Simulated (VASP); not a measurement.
**Dielectric calculation of WS₂ (part 1 of 2)**

WS₂ (R3m, 3 atoms in the cell), computed with Kohn-Sham DFT of a periodic cell, PBEsol with D3(BJ), VASP PAW PBE potentials, recommended, no spin polarisation (VASP 6.6.1).

The structure derives from an entry of the Crystallography Open Database.

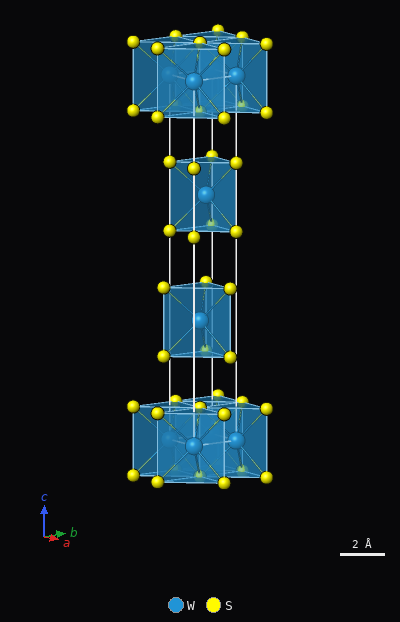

Figure 1. The structure (polyhedral view of the cell 3 times as large as that of the calculation, set on its symmetry axes, seen slightly off an axis; polyhedra are completed across the faces of the cell).

### INCAR
```
SYSTEM = WS2
  PREC = Accurate
  ENCUT = 200
  EDIFF = 1E-7
  ISMEAR = 0
  SIGMA = 0.02
  LREAL = .FALSE.
  LASPH = .TRUE.
  NELM = 80
  ALGO = Normal
  ISIF = 2
  LWAVE = .FALSE.
  LCHARG = .FALSE.
  GGA = PS
  IVDW = 12
  LEPSILON = .TRUE.
  KPAR = 4
```

### KPOINTS
```
Automatic mesh
0
G
  12 12 12
  0 0 0
```

### POSCAR
```
WS2                                     
1.0
    1.5350767691      0.8862769903      5.5603469239
   -1.5350767691      0.8862769903      5.5603469239
   -0.0000000000     -1.7725539718      5.5603469240
  W               S             
     1     2
Direct
     0.0005568860205353    0.0005568860205353    0.0005568860208108
     0.2397126600490797    0.2397126600490797    0.2397126600493495
     0.4284304539303719    0.4284304539303719    0.4284304539298407
```

Hardware: 4 threads of Intel Xeon @ 2.50GHz (Skylake/Cascade Lake), 64 GiB of memory available, shared host.

Launch command:
```bash
cat potpaw_PBE.64/W_sv/POTCAR potpaw_PBE.64/S/POTCAR > POTCAR
mpirun -np 4 vasp_std > vasp.out
```

### OSZICAR
```
N       E                     dE             d eps       ncg     rms          rms(c)
DAV:   1     0.104315518364E+03    0.10432E+03   -0.79940E+03  6716   0.821E+02
DAV:   2    -0.222857290396E+02   -0.12660E+03   -0.12427E+03  8270   0.253E+02
DAV:   3    -0.259942179849E+02   -0.37085E+01   -0.36947E+01  7827   0.454E+01
DAV:   4    -0.260274561885E+02   -0.33238E-01   -0.33172E-01  8492   0.423E+00
DAV:   5    -0.260277449825E+02   -0.28879E-03   -0.28875E-03  7910   0.381E-01    0.345E+01
DAV:   6    -0.250836159333E+02    0.94413E+00   -0.46693E+00  7515   0.166E+01    0.163E+01
DAV:   7    -0.249679029143E+02    0.11571E+00   -0.17385E+00  7209   0.707E+00    0.582E+00
DAV:   8    -0.249033559061E+02    0.64547E-01   -0.38065E-01  7459   0.432E+00    0.158E+00
DAV:   9    -0.249017843830E+02    0.15715E-02   -0.15800E-02  8071   0.847E-01    0.646E-01
DAV:  10    -0.249012214815E+02    0.56290E-03   -0.63819E-03  7552   0.630E-01    0.885E-02
[... 109 further cycles ...]
RMM:   6    -0.128663031345E+01   -0.40175E-02   -0.69196E-04 11771   0.142E-01    0.123E-01
RMM:   7    -0.128802584584E+01   -0.13955E-02   -0.44899E-05 11942   0.586E-02    0.361E-02
RMM:   8    -0.128807971228E+01   -0.53866E-04   -0.42167E-05 11900   0.379E-02    0.105E-02
RMM:   9    -0.128806586676E+01    0.13846E-04   -0.44210E-06 11877   0.975E-03    0.106E-02
RMM:  10    -0.128810349739E+01   -0.37631E-04    0.10298E-06 11803   0.473E-03    0.415E-03
RMM:  11    -0.128822663407E+01   -0.12314E-03    0.23632E-08 12079   0.647E-03    0.782E-03
RMM:  12    -0.128822740279E+01   -0.76871E-06   -0.87926E-06 11719   0.246E-03    0.199E-03
RMM:  13    -0.128823041915E+01   -0.30164E-05   -0.18697E-06 11441   0.667E-04    0.116E-03
RMM:  14    -0.128823119938E+01   -0.78024E-06    0.92870E-07 10270   0.352E-04    0.218E-04
RMM:  15    -0.128823117796E+01    0.21421E-07   -0.28668E-07  6862   0.218E-04    0.109E-04
```

### Parts of OUTCAR
```
SYSTEM = WS2
   PREC = Accurate
   ENCUT = 200
   EDIFF = 1E-7
   ISMEAR = 0
   LREAL = .FALSE.
   LASPH = .TRUE.
   NELM = 80
   ISIF = 2
   GGA = PS
   IVDW = 12
   LEPSILON = .TRUE.
 IVDW          = 12
 VDW_S6        =  1.00000000  s6, scaling of the dipole-dipole dispersion
 VDW_S8        =  2.94910002  s8, scaling of the dipole-quadrupole dispersion
 VDW_A1        =  0.44659999  a1, scaling of the critical radii
 VDW_A2        =  6.17420006  a2, offset of the critical radii
 VDW_RADIUS    = 50.20216178  two-body interaction cutoff (in Angstroms)
 VDW_CNRADIUS  = 21.16708996  CN, coordination number cutoff (in Angstroms)

 ion  position               nearest neighbor table
   1  0.001  0.001  0.001-   2 2.37   2 2.37   2 2.37   3 2.37   3 2.37   3 2.37
   2  0.240  0.240  0.240-   1 2.37   1 2.37   1 2.37
   3  0.428  0.428  0.428-   1 2.37   1 2.37   1 2.37

  LATTYP: Found a trigonal (rhomboedric) cell.
 ALAT       =     5.8360436517
 COS(alpha) =     0.8616264343

  Lattice vectors:

 A1 = (   1.5350767691,   0.8862769903,   5.5603469239)
 A2 = (  -1.5350767691,   0.8862769903,   5.5603469239)
 A3 = (   0.0000000000,  -1.7725539718,   5.5603469240)

Analysis of symmetry for initial positions (statically):
=====================================================================
 Subroutine PRICEL returns:
 Original cell was already a primitive cell.

 Routine SETGRP: Setting up the symmetry group for a
 trigonal (rhombohedral) supercell.

 Subroutine GETGRP returns: Found  6 space group operations
 (whereof  6 operations were pure point group operations)
 out of a pool of 12 trial point group operations.

The static configuration has the point symmetry C_3v.

Analysis of symmetry for dynamics (positions and initial velocities):
=====================================================================
 Subroutine PRICEL returns:
 Original cell was already a primitive cell.

 Routine SETGRP: Setting up the symmetry group for a
 trigonal (rhombohedral) supercell.

 Subroutine GETGRP returns: Found  6 space group operations
 (whereof  6 operations were pure point group operations)
 out of a pool of 12 trial point group operations.

The dynamic configuration has the point symmetry C_3v.

 Subroutine INISYM returns: Found  6 space group operations
 (whereof  6 operations are pure point group operations),
 and found     1 'primitive' translations

----------------------------------------------------------------------------------------

                                     Primitive cell

  volume of cell :      45.3892

  direct lattice vectors                    reciprocal lattice vectors
     1.535076769  0.886276990  5.560346924     0.325716609  0.188052572  0.059948298
    -1.535076769  0.886276990  5.560346924    -0.325716609  0.188052572  0.059948298
     0.000000000 -1.772553972  5.560346924     0.000000000 -0.376105143  0.059948298

  length of vectors
     5.836043652  5.836043652  5.836043651     0.380852829  0.380852829  0.380852829

  position of ions in fractional coordinates (direct lattice)
     0.000556886  0.000556886  0.000556886
     0.239712660  0.239712660  0.239712660
     0.428430454  0.428430454  0.428430454

  ion indices of the primitive-cell ions
   primitive index   ion index
                 1           1
                 2           2
                 3           3

----------------------------------------------------------------------------------------

 KPOINTS: Automatic mesh

Automatic generation of k-mesh.
 Grid dimensions read from file:
 generate k-points for:   12   12   12

 Generating k-lattice:

  Cartesian coordinates                     Fractional coordinates (reciprocal lattice)
     0.027143051  0.015671048  0.004995691     0.083333333 -0.000000000  0.000000000
    -0.027143051  0.015671048  0.004995691    -0.000000000  0.083333333  0.000000000
     0.000000000 -0.031342095  0.004995692     0.000000000  0.000000000  0.083333333

  Length of vectors
     0.031737736  0.031737736  0.031737736

  Shift w.r.t. Gamma in fractional coordinates (k-lattice)
     0.000000000  0.000000000  0.000000000

 Subroutine IBZKPT returns following result:
 ===========================================

 Found    189 irreducible k-points:

 Following reciprocal coordinates:
            Coordinates               Weight
  0.000000  0.000000  0.000000      1.000000
  0.083333  0.000000 -0.000000      6.000000
  0.166667 -0.000000 -0.000000      6.000000
  0.250000  0.000000  0.000000      6.000000
  0.333333  0.000000 -0.000000      6.000000
  0.416667  0.000000 -0.000000      6.000000
  0.500000  0.000000  0.000000      3.000000
  0.083333  0.083333 -0.000000      6.000000
  0.166667  0.083333  0.000000     12.000000
  0.250000  0.083333 -0.000000     12.000000
  0.333333  0.083333 -0.000000     12.000000
  0.416667  0.083333  0.000000     12.000000
  0.500000  0.083333  0.000000     12.000000
 -0.416667  0.083333  0.000000     12.000000
 -0.333333  0.083333  0.000000     12.000000
 -0.250000  0.083333 -0.000000     12.000000
 -0.166667  0.083333  0.000000     12.000000
 -0.083333  0.083333  0.000000      6.000000
  0.166667  0.166667 -0.000000      6.000000
  0.250000  0.166667 -0.000000     12.000000
  0.333333  0.166667  0.000000     12.000000
  0.416667  0.166667  0.000000     12.000000
  0.500000  0.166667  0.000000     12.000000
 -0.416667  0.166667  0.000000     12.000000
 [... further k-points ...]
   k-points           NKPTS =    189   k-points in BZ     NKDIM =    189   number of bands    NBANDS=     17
   number of dos      NEDOS =    301   number of ions     NIONS =      3
   total plane-waves  NPLWV =  21952
   dimension x,y,z NGX =    28 NGY =   28 NGZ =   28
   dimension x,y,z NGXF=    56 NGYF=   56 NGZF=   56
   ions per type =               1   2
   NGX,Y,Z   is equivalent  to a cutoff of   7.98,  7.98,  7.98 a.u.
   NGXF,Y,Z  is equivalent  to a cutoff of  15.95, 15.95, 15.95 a.u.
 SYSTEM =  WS2
   PREC   = accura    normal or accurate (medium, high low for compatibility)
   ISTART =      0    job   : 0-new  1-cont  2-samecut
   ICHARG =      2    charge: 1-file 2-atom 10-const
   ISPIN  =      1    spin polarized calculation?
   LNONCOLLINEAR =      F non collinear calculations
   LSORBIT =      F    spin-orbit coupling
   LASPH  =      T    aspherical Exc in radial PAW
   ENCUT  =  200.0 eV  14.70 Ry    3.83 a.u.   6.73  6.73  6.73*2*pi/ulx,y,z
   NELM   =     80;   NELMIN=  2; NELMDL= -5     # of ELM steps
   EDIFF  = 0.1E-06   stopping-criterion for ELM
   LREAL  =      F    real-space projection
   EDIFFG = 0.1E-05   stopping-criterion for IOM
   NSW    =      0    number of steps for IOM
   IBRION =     -1    ionic relax: 0-MD 1-quasi-New 2-CG
   NFREE  =      0    steps in history (QN), initial steepest desc. (CG)
   ISIF   =      2    stress and relaxation
   ISYM   =      2    0-nonsym 1-usesym 2-fastsym
   POTIM  = 0.5000    time-step for ionic-motion
   TEBEG  =    0.0;   TEEND  =   0.0 temperature during run
   PSTRESS=    0.0 pullay stress
   NELECT =      26.0000    total number of electrons
   NUPDOWN=      -1.0000    fix difference up-down
   EMIN   =  10.00;   EMAX   =-10.00  energy-range for DOS
   EFERMI =   0.00;   METHOD = LEGACY
   ISMEAR =     0;   SIGMA  =   0.02  broadening in eV -4-tet -1-fermi 0-gaus
   EFERMI_NEDOS =   21; number of points for ismear=-14 and -15
   IALGO  =     38    algorithm
   IMIX   =      4    mixing-type and parameters
     AMIX     =   0.40;   BMIX     =  1.00
     AMIX_MAG =   1.60;   BMIX_MAG =  1.00
  volume/ion in A,a.u.               =      15.13       102.10
  Fermi-wavevector in a.u.,A,eV,Ry     =   1.359612  2.569294 25.150985  1.848545
  Thomas-Fermi vector in A             =   2.486345
   LORBIT       =      0    0 simple, 1 ext, 2 COOP (PROOUT), +10 PAW based schemes
   GGA     = PS    functional components
   LHFCALC =     F    Hartree Fock is set to
   AEXX    =    0.0000 exact exchange contribution
   IVDW    =    12    specifies the selected vdW correction
   LEPSILON=     T    determine dielectric tensor
   LRPA    =     F    only Hartree local field effects (RPA)
 non-spin polarized calculation
 Gauss-broadening in eV      SIGMA  =   0.02
  energy-cutoff  :      200.00
  volume of cell :       45.39
 maximum number of plane-waves:       307
   NGX = 13   NGY = 13   NGZ = 13

--------------------------------------- Ionic step        1  -------------------------------------------

 number of electron      26.0000001 magnetization

 E-fermi :  10.2662     XC(G=0): -12.1186     alpha+bet :-15.3826

 val. band max:       10.0749354793   @ k =   0.5000   0.5000   0.5000
 cond. band min:      10.4436211752   @ k =  -0.1667   0.1667   0.0000
 fundamental gap:      0.3686856959
 Fermi energy:        10.2661786688
```

Cost: the VASP run behind this (3 atoms in its input) took 5.9 min (wall time) on 4 MPI ranks of Intel Xeon Platinum 8259CL (Skylake/Cascade Lake). The machine was shared with other jobs.
